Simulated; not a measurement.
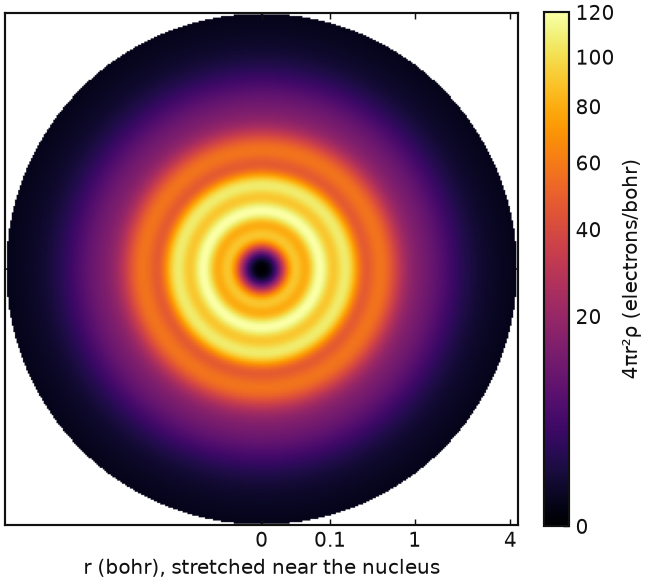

*The radial density 4πr²ρ as a disc about the nucleus, with the radius drawn as r to the power 0.35.*

There are 4 maxima, at r = 0.0142, 0.0640, 0.178 and 0.485 bohr, parted by minima at 0.0274, 0.117 and 0.346 bohr, inside which lie 1.9, 11.1 and 29.6 electrons. The configuration has 6 principal shells, so not every shell has a maximum of its own.

# Ho⁺: atomic calculation

System: the holmium ion Ho⁺ in the configuration [Xe] 4f11 6s1 (high spin).
Method: scalar-relativistic Kohn-Sham, PBE, spin-polarised, spherical densities, finite nucleus (the in-house radial solver).

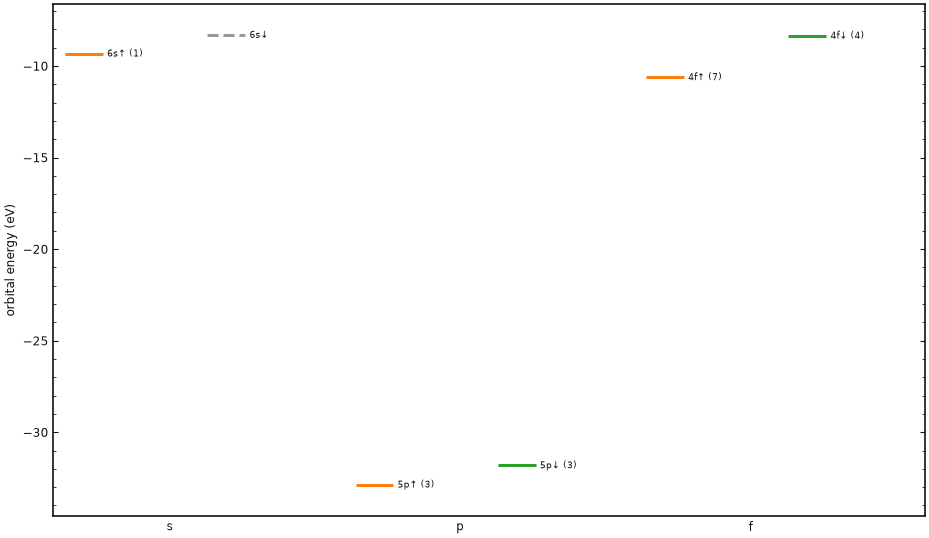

*The outer levels are drawn by angular momentum (occupations in brackets, up spins at the left of each column and down spins at the right, empty levels dashed).*

The highest occupied level is 4f down at −8.35 eV. From the top down the occupied levels run 4f down (−8.35 eV), 6s up (−9.32 eV), 4f up (−10.6 eV), 5p down (−31.8 eV), 5p up (−32.9 eV). The lowest empty level drawn is 6s down at −8.33 eV. The largest exchange splitting (down less up) among the shells drawn in both spins is that of 4f, 2.27 eV.

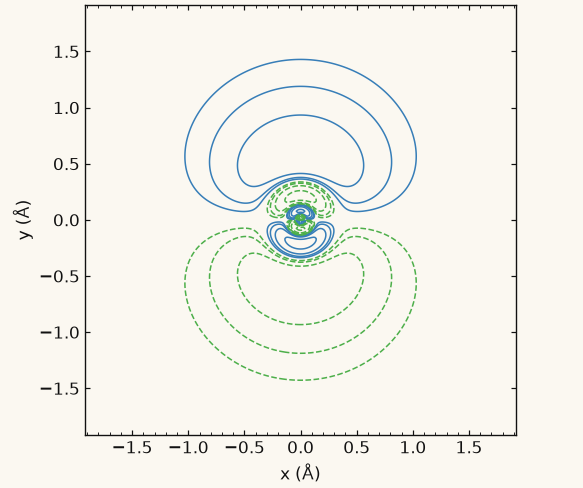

*One occupied orbital of down spin is shown. In the xy plane through the nucleus, contours of ψ are drawn, solid for positive and dashed for negative values, each about twice the one before. (1 bohr = 0.529 Å.) The radial function comes from the spherical calculation and is multiplied by a real spherical harmonic; the overall sign is chosen so that the largest lobe of P(r) is positive; at the scalar-relativistic level it is the large component.*

It is 5p(y) of down spin. It has the nodal plane xz and 3 radial nodes, at r = 0.0894, 0.262 and 0.661 bohr. The outermost maximum of P² lies at 1.30 bohr, ⟨r⟩ = 1.52 bohr, 90 % of the charge lies within 2.25 bohr, and the eigenvalue is −31.8 eV, with 3 electrons in the shell for this spin.

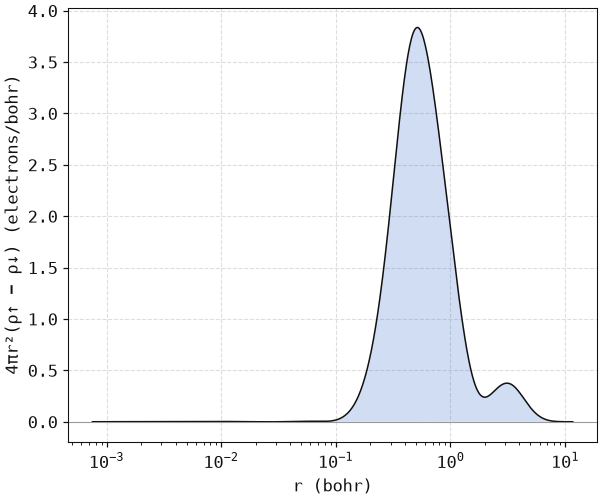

*The radial spin density.*

The curve integrates to 4 unpaired electrons, held by 4f (+3) and 6s (+1). Its largest value, 3.84 electrons/bohr, lies near r = 0.51 bohr. Regions of the opposite sign are negligible.

These pictures come from the run below.

## Input
```
Z 67
configuration [Xe] 4f11 6s1
relativity scalar-relativistic
functional pbe,pbe
spin polarised
nucleus finite rms 5.2022 fm
c 137.035999084
```

Energies in input and log are in hartree, lengths in bohr (the nuclear radius in fm).

## Output
```
1s      1   1.0000       -2039.36370146
2s      1   1.0000        -341.32241767
2p      1   3.0000        -302.44130497
3s      1   1.0000         -76.43273311
3p      1   3.0000         -64.54749343
3d      1   5.0000         -49.45467217
4s      1   1.0000         -15.32520557
4p      1   3.0000         -11.41335717
4d      1   5.0000          -6.12728499
4f      1   7.0000          -0.39008331
5s      1   1.0000          -2.11325765
5p      1   3.0000          -1.20768401
6s      1   1.0000          -0.34266648
1s      2   1.0000       -2039.36334984
2s      2   1.0000        -341.32118427
2p      2   3.0000        -302.44037026
3s      2   1.0000         -76.38794386
3p      2   3.0000         -64.50281071
3d      2   5.0000         -49.42054874
4s      2   1.0000         -15.22832199
4p      2   3.0000         -11.31768065
4d      2   5.0000          -6.03284462
4f      2   4.0000          -0.30677314
5s      2   1.0000          -2.06360828
5p      2   3.0000          -1.16897245
6s      2   0.0000          -0.30613616
Etot -12614.99998068954
Ekin 13640.338420054124
Encl -30897.748540378412
Eh 4912.579668372813
Exc -270.1695287380627
err 1.5593047761844472e-09
it 18
```

## Slater integrals of the outer shells (hartree)

| integral | value |
| --- | --- |
| F0(6s,6s) | 0.2476 |
| F0(6s,4f) | 0.3219 |
| G3(6s,4f) | 0.0120 |
| F0(6s,5p) | 0.3078 |
| G1(6s,5p) | 0.0242 |
| F0(6s,5s) | 0.3129 |
| G0(6s,5s) | 0.0124 |
| F0(4f,4f) | 1.1307 |

## Summary

```
                       quantity                      value
                        outcome                  converged
                   total energy        −12615.0000 hartree
                 kinetic energy         13640.3384 hartree
        electron–nucleus energy        −30897.7485 hartree
                 Hartree energy          4912.5797 hartree
    exchange–correlation energy        −270.169529 hartree
radius at density 0.001 e/bohr³                  4.39 bohr
                 SCF iterations                         18
                       hardware  1 CPU thread, shared host
```

Cost: the run behind this took 0.29 s of wall time on one thread (processor not recorded).
